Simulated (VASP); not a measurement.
# Band structure of Te

Tellurium (Te) in the trigonal space group P3₁21; a = 4.454 Å and c = 5.924 Å. The bands below were taken from an LDA calculation by VASP (a plane-wave cutoff of 350 eV and 6 × 6 × 4 k-points). Dots are the computed points. Zero is the top of the valence band.

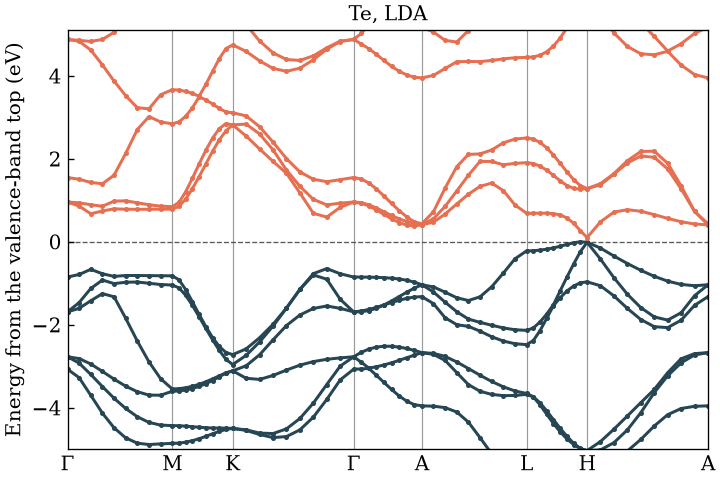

## Read from the plot

1. Where on the path is the highest filled state?
2. Where does the lowest empty state lie?
3. Is the gap on this path direct, and how large is it?

## Answers

1. Between H and L (about 11 % of the way from H).
2. At H.
3. Indirect, 0.10 eV; the smallest vertical gap is 0.11 eV.

Spin–orbit coupling is left out; with Te in the crystal it would split and shift some of these bands, gaps included.

The run (VASP, SCF and bands, LDA, Te, 3 atoms, k-mesh 6×6×4, cutoff 350 eV) took 35 s on 4 MPI ranks of AMD EPYC 7R43 (Zen 3), shared host.
